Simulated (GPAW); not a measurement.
## Dielectric function and optical constants of NaC

Aim: the dielectric function of NaC, and the optical constants that follow from it. The cell comes from an older database entry, whose edges can differ from later determinations, mostly by under a per cent.

Method: DFT, RPBE, plane-wave PAW (GPAW data sets), scalar-relativistic, RPA, optical limit, in GPAW 26.7.0.

**1. The structure**

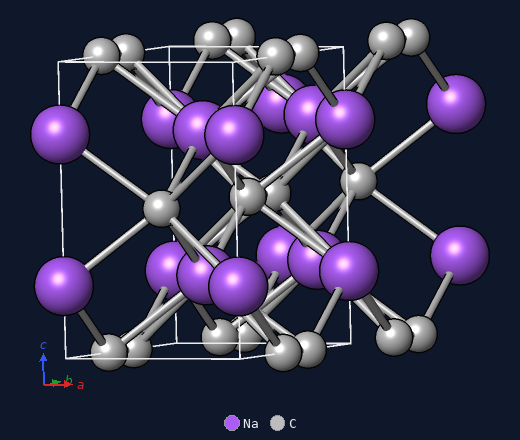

The starting structure, seen slightly off an axis (sodium purple, carbon light grey). 1×2×1 cells are drawn. This picture shows the conventional cell, with its axes. Some periodic images of atoms are drawn too.

As a file:

```cif
data_structure
_symmetry_space_group_name_H-M 'P 1'
_symmetry_Int_Tables_number 1
_cell_length_a 4.6779
_cell_length_b 4.6779
_cell_length_c 4.6779
_cell_angle_alpha 126.798
_cell_angle_beta 109.701
_cell_angle_gamma 93.663
_cell_volume 72.21
loop_
_atom_site_label
_atom_site_type_symbol
_atom_site_fract_x
_atom_site_fract_y
_atom_site_fract_z
_atom_site_occupancy
Na1 Na 0.24460 0.24460 0.00000 1
Na2 Na 0.75540 0.75540 0.00000 1
C3 C 0.38860 0.00000 0.38860 1
C4 C 0.61140 0.00000 0.61140 1
```

**2. Ground state**

The self-consistent density comes first; it also tells whether there is a gap, which decides the occupations and the need for a Drude term.

This step: DFT, RPBE, plane-wave PAW (GPAW data sets), scalar-relativistic, ground state (GPAW 26.7.0).

Contents of gs.py:

```python
from ase import Atoms
from ase.dft.bandgap import bandgap
from gpaw import GPAW, PW, FermiDirac

atoms = Atoms(['Na', 'Na', 'C', 'C'],
              cell=[[-2.09465000, 2.69310000, 3.20035000],
                    [2.09465000, -2.69310000, 3.20035000],
                    [2.09465000, 2.69310000, -3.20035000]],
              scaled_positions=[[0.24460000, 0.24460000, 0.00000000],
                                [0.75540000, 0.75540000, 0.00000000],
                                [0.38860000, 0.00000000, 0.38860000],
                                [0.61140000, 0.00000000, 0.61140000]],
              pbc=[True, True, True])
atoms.calc = GPAW(mode=PW(500), xc='RPBE', kpts={'size': (7, 7, 7), 'gamma': True},
                  occupations=FermiDirac(0.05), maxiter=150, txt='gs.txt')
print('energy (eV)', atoms.get_potential_energy())
print('Fermi level (eV)', atoms.calc.get_fermi_level())
print('valence electrons', atoms.calc.get_number_of_electrons())
print('gap (eV)', bandgap(atoms.calc, output=None)[0])
print('direct gap (eV)', bandgap(atoms.calc, direct=True, output=None)[0])
atoms.calc.write('gs.gpw')
```

On the command line:

```sh
OMP_NUM_THREADS=1 python gs.py
```

Numbers of over 12 decimals in the logs are rounded to 6 here.

Output:

```text
__  _  _
 | _ |_)|_||  |
 |__||  | ||/\| - 26.7.0

Versions:
  Python: 3.12.14
  ASE:    3.29.0
  Numpy:  2.5.5
  Scipy:  1.18.1
  Libxc:  7.0.0

Input parameters:
  mode=PW(ecut=500.0),
  kpts=MonkhorstPack(size=(7, 7, 7), gamma=True),
  maxiter=150,
  occupations=Occupations(name='fermi-dirac', width=0.05, fixmagmom=False),
  xc=XC(name='RPBE')

Diagonalizing LCAO Hamiltonian
Converting LCAO to pw mode

       Na

       Na
        CC

Atoms  # Å, Bohr magnetons
|   | symbol |         x |         y |         z |    initial magnetic moments |
| 0 |     Na | -0.000000 | -0.000000 |  1.565611 | ( 0.0000,  0.0000,  0.0000) |
| 1 |     Na | -0.000000 |  0.000000 |  4.835089 | ( 0.0000,  0.0000,  0.0000) |
| 2 |      C |  0.000000 |  2.093077 |  0.000000 | ( 0.0000,  0.0000,  0.0000) |
| 3 |      C | -0.000000 |  3.293123 | -0.000000 | ( 0.0000,  0.0000,  0.0000) |

Unit cell  # Å
| periodic |         x |         y |         z |  lengths |     angles |
|      yes | -2.094650 |  2.693100 |  3.200350 | 4.677883 | 126.797657 |
|      yes |  2.094650 | -2.693100 |  3.200350 | 4.677883 | 109.701377 |
|      yes |  2.094650 |  2.693100 | -3.200350 | 4.677883 |  93.663195 |

Number of symmetries: 8
Symmetry operations  # r_c * U_cc + t_c -> r_c
|   | kind |            matrix            |
| 0 |  σ   |  1, 1, 1,  0, 0,-1,  0,-1, 0 |
| 1 |  E   |  1, 0, 0,  0, 1, 0,  0, 0, 1 |
| 2 |  C2  |  0, 1, 0,  1, 0, 0, -1,-1,-1 |
| 3 |  C2  |  0, 0, 1, -1,-1,-1,  1, 0, 0 |
| 4 |  σ   |  0, 0,-1,  1, 1, 1, -1, 0, 0 |
| 5 |  σ   |  0,-1, 0, -1, 0, 0,  1, 1, 1 |
| 6 |  i   | -1, 0, 0,  0,-1, 0,  0, 0,-1 |
| 7 |  C2  | -1,-1,-1,  0, 0, 1,  0, 1, 0 |

BZ-sampling:
  Number of BZ points: 343
  Number of IBZ points: 64

  Monkhorst-Pack size: [7, 7, 7]
  Monkhorst-Pack shift: [0, 0, 0]

K-points  # in reciprocal-cell coordinates
|     |                                coordinates |     weight |
|   0 | (  0.00000000,   0.00000000,   0.00000000) | 0.00291545 |
|   1 | (  0.14285714,  -0.14285714,  -0.14285714) | 0.00583090 |
|   2 | (  0.14285714,  -0.14285714,   0.00000000) | 0.01166181 |
|   3 | (  0.14285714,  -0.14285714,   0.14285714) | 0.00583090 |
|   4 | (  0.14285714,   0.00000000,  -0.14285714) | 0.01166181 |
|   5 | (  0.14285714,   0.00000000,   0.00000000) | 0.01166181 |
|   6 | (  0.14285714,   0.14285714,  -0.14285714) | 0.00583090 |
|   7 | (  0.28571429,  -0.28571429,  -0.28571429) | 0.00583090 |
|   8 | (  0.28571429,  -0.28571429,  -0.14285714) | 0.01166181 |
|   9 | (  0.28571429,  -0.28571429,   0.00000000) | 0.01166181 |
| ... |                                            |            |
|  63 | (  0.42857143,   0.42857143,   0.42857143) | 0.02332362 |

Plane wave coefficients: 1865
Cutoff: 500.0 eV

Spin-components: 1 (collinear spins)
Bands:           18
Projectors:      20
Spin-degeneracy: 2
Datatype:        complex128

Parallelization:
  kpt:    1
  domain: 1
  band:   1

Density:
  Valence electrons: 22.0
  Components: 1
  Grid points: [25 25 25]
  Charge: 0.0  # |e|

Potential:
  Grid points: [25 25 25]

species:
  Na:
    name:    Sodium
    id:
    Z:       11.0
    valence: 7
    core:    4
    charge:  0.0  # [|e|]
    compensation charges:
      type: gauss
      rc: 0.37  # [Å]
      lmax: 2
    cutoffs:
      filter: 2.17  # [Å]
      core: 2.59  # [Å]
    projectors
    | kind |    occ | energy [eV] | rcut [Å] |
    |   3s |  1.000 |      -2.721 |    1.201 |
    |   2p |  6.000 |     -28.640 |    1.217 |
    |   3p |  0.000 |      -0.777 |    1.217 |
    |    s |        |      24.491 |    1.201 |
    |    d |        |       0.000 |    1.238 |

    Using partial waves for Na as LCAO basis

  C:
    name:    Carbon
    id:
    Z:       6.0
    valence: 4
    core:    2
    charge:  0.0  # [|e|]
    compensation charges:
      type: gauss
      rc: 0.20  # [Å]
      lmax: 2
    cutoffs:
      filter: 1.14  # [Å]
      core: 1.14  # [Å]
    projectors
    | kind |    occ | energy [eV] | rcut [Å] |
    |   2s |  2.000 |     -13.815 |    0.635 |
    |   2p |  2.000 |      -5.254 |    0.635 |
    |    s |        |      13.396 |    0.635 |
    |    p |        |      21.957 |    0.635 |
    |    d |        |       0.000 |    0.635 |

    Using partial waves for C as LCAO basis

Reference energy: -10901.536749  # eV

eigensolver:
  PPCG
  Converge bands: occupied
  niter=2

density mixing:
  MSR1-Mixer
  Pratt-step length: 0.05
  Maximum mixing coefficient: 0.75
  Old densities: 10
  SVD Regularization: 0.005
  Good broyden scale: 1.0
  Trust region scale: 1.0
  Backstep threshold: 4.0
  History deletion threshold: 6.0
  Fourier metric: weight=20.0, sigma=0.015

occupation numbers:
  Fermi-Dirac:
    width: 0.0500  # eV

poisson solver:
  ecut: 4000.0  # eV

xc functional:
  name: RPBE with 2 nearest neighbor stencil

convergence criteria:
- Maximum [total energy] change in last 3 cyles: 0.0005 eV / valence electron
- Maximum integral of absolute [dens]ity change: 0.0001 electrons / valence electron
- Maximum integral of absolute [eigenst]ate change: 4e-08 eV^2 / valence electron
maximum number of iterations: 150

SCF iterations
|iter     |      energy | eigst |  dens |
|iter:   1||  -22.315567 | +0.14 |       |
|iter:   2||  -21.623805 | -1.89 | -0.92 |
|iter:   3||  -19.060500 | -0.77 | -0.96 |
|iter:   4||  -19.068989 | -2.64 | -1.60 |
|iter:   5||  -19.083392 | -3.20 | -1.90 |
|iter:   6||  -19.084117 | -4.66 | -2.75 |
|iter:   7||  -19.084243c| -5.27 | -3.33 |
|iter:   8||  -19.084249c| -6.46 | -4.05c|
|iter:   9||  -19.084250c| -7.90c| -4.83c|

Converged in 9 steps
SCF loop duration: 28.915 s (3.213 s/step)
Energy contributions relative to reference atoms: (reference = -10901.536749)

Energy contributions:
  Kinetic:          29.315577
  Coulomb:         -27.127017
  Zero:             -0.048428
  External:          0.000000
  Xc:              -21.224382
  Entropy:          -0.000000
  Spinorbit:         0.000000
  ----------------------------
  Free energy:     -19.084250
  Extrapolated:    -19.084250

dipole moment: (-12.210812, 5.703751, -6.778072)  # |e|*Ang

Fermi level: 1.724
Eigenvalues  # (at kpt = [0.000, 0.000, 0.000])
| band index |      eig [eV] | occ [0-2] |
|          0 |       -22.232 |     2.000 |
|        ... |               |           |
|          3 |       -22.203 |     2.000 |
|          4 |       -22.183 |     2.000 |
|          5 |       -22.158 |     2.000 |
|          6 |       -12.427 |     2.000 |
|          7 |        -2.665 |     2.000 |
|          8 |        -1.741 |     2.000 |
|          9 |        -1.211 |     2.000 |
|         10 |        -1.120 |     2.000 |
|         11 |         4.597 |     0.000 |
|         12 |         5.711 |     0.000 |
|         13 |         6.079 |     0.000 |
|         14 |         9.094 |     0.000 |
|         15 |        10.465 |     0.000 |
|         16 |        10.878 |     0.000 |
|         17 |        11.365 |     0.000 |

Gap: 3.953 eV
Transition (v -> c):
  (s=0, k=22, n=10, [0.29, 0.29, 0.29]) -> (s=0, k=26, n=11, [0.43, -0.43, 0.00])
Direct/indirect transitions are different
Direct gap: 3.990 eV
Transition at: (s=0, k=26, n=10, [0.43, -0.43, 0.00])

--- standard output ---
energy (eV) -19.084250
Fermi level (eV) 1.723700
valence electrons 22.0
gap (eV) 3.952506
direct gap (eV) 3.990265
```

Wall time 31 s (1 thread of Arm Neoverse V2, shared host); peak memory 0.2 GiB.

This step gave:

```
energy                 : -19.08 eV
Fermi energy           : 1.724 eV
gap on the k-mesh      : 3.953 eV
direct gap on the mesh : 3.990 eV
electrons              : 22
```

There is a gap, 3.95 eV on this mesh (points off the mesh can give less), so no carriers' term is needed.

**3. Bands for the response**

The response needs many more empty bands than the density does.

This step: DFT, RPBE, plane-wave PAW (GPAW data sets), scalar-relativistic, bands at fixed density (GPAW 26.7.0).

Contents of nscf.py:

```python
from ase.dft.bandgap import bandgap
from gpaw import GPAW, FermiDirac

calc = GPAW('gs.gpw').fixed_density(kpts={'size': (8, 8, 8), 'gamma': True}, nbands=52, convergence={'bands': 46},
                                    occupations=FermiDirac(0.001), txt='nscf.txt')
print('gap (eV)', bandgap(calc, output=None)[0])
print('direct gap (eV)', bandgap(calc, direct=True, output=None)[0])
print('top band over the Fermi level (eV)', min(calc.get_eigenvalues(kpt=k)[45] for k in range(len(calc.get_ibz_k_points()))) - calc.get_fermi_level())
calc.write('full.gpw', mode='all')
```

On the command line:

```sh
OMP_NUM_THREADS=1 python nscf.py
```

Output:

```text
Diagonalizing LCAO Hamiltonian
Converting LCAO to pw mode
convergence criteria:
- Maximum integral of absolute [eigenst]ate change: 4e-08 eV^2 / valence electron
maximum number of iterations: 150

SCF iterations
|iter     |      energy | eigst |  dens |
|iter:   1||             | +3.56 |       |
|iter:   2||             | +2.22 |       |
|iter:   3||             | +1.15 |       |
|iter:   4||             | -0.12 |       |
|iter:   5||             | -1.21 |       |
|iter:   6||             | -2.28 |       |
|iter:   7||             | -3.16 |       |
|iter:   8||             | -4.17 |       |
|iter:   9||             | -5.00 |       |
|iter:  10||             | -5.98 |       |
|iter:  11||             | -6.75 |       |
|iter:  12||             | -7.35 |       |
|iter:  13||             | -7.86c|       |
SCF steps: 13
  __  _  _
 | _ |_)|_||  |
 |__||  | ||/\| - 26.7.0

Versions:
  Python: 3.12.14
  ASE:    3.29.0
  Numpy:  2.5.5
  Scipy:  1.18.1
  Libxc:  7.0.0

Input parameters:
  mode=PW(ecut=500.0),
  convergence={'bands': 46},
  gpts=array([25, 25, 25]),
  kpts=MonkhorstPack(size=(8, 8, 8), gamma=True),
  maxiter=150,
  nbands=52,
  occupations=Occupations(name='fermi-dirac', width=0.001, fixmagmom=False),
  parallel={},
  xc=XC(name='RPBE')

--- standard output ---
gap (eV) 3.822602
direct gap (eV) 3.852159
top band over the Fermi level (eV) 31.021971
```

It took 2.8 min on 1 thread; peak memory 0.34 GiB.

Numbers from this step:

```
gap on the k-mesh      : 3.823 eV
direct gap on the mesh : 3.852 eV
```

(Continued in part 2 of 2.)

[Machine, clock and banner lines and Python warnings are left out of the logs.]

[Logs are printed without paths, hosts, clocks, repeated set-up lines and the standing remarks that a program may print on its own settings, such as how far it seeks lower states.]

[Hosts, paths, dates, database ids (printed as entryN), source tags and the programs' standing remarks are cut or masked in the printed files.]
